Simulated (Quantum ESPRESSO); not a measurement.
# Infrared lines of CaS

Oldhamite (CaS), cubic, space group Fm3̄m (No. 225), with a = 5.560 Å. Zone-centre modes computed with LDA in Quantum ESPRESSO, at the computed lattice constants. Each line is drawn with a width of 8 cm⁻¹, chosen for the plot; the lines are those of transverse modes, and the longitudinal ones of polar modes lie higher.

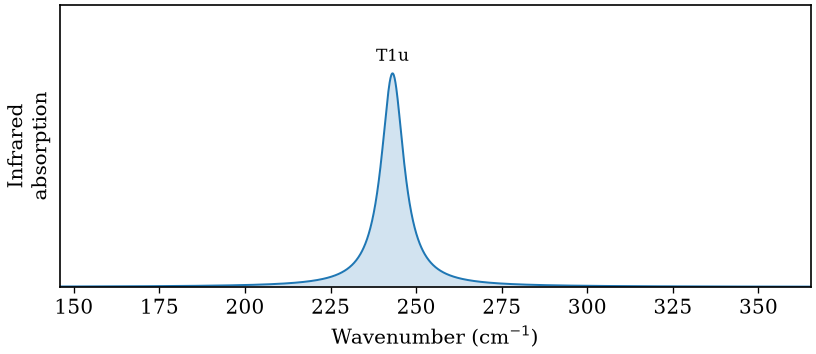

With two atoms in the primitive cell there are 3 optical modes. The two transverse ones lie at 243.1 cm⁻¹; the longitudinal one is lifted by its electric field.

Measured cost of this study's runs, whether or not they are used above (LDA, CaS, 2 atoms, k-mesh 8×8×8, cutoff 60 Ry), on shared hosts:

| program | run | hardware | wall time |
| --- | --- | --- | --- |
| Quantum ESPRESSO's pw.x | SCF | 4 MPI ranks of Arm Neoverse V2 | 5.2 s |
| Quantum ESPRESSO's ph.x | phonons by linear response | 4 MPI ranks of Arm Neoverse V2 | 73 s |
| Quantum ESPRESSO's dynmat.x | zone-centre modes, IR and Raman | 1 thread of Arm Neoverse V2 | 0.47 s |

Each time is that of one step. Some steps read the files of earlier runs, which need not all be listed here.

[This study's Quantum ESPRESSO runs used version 7.5.]
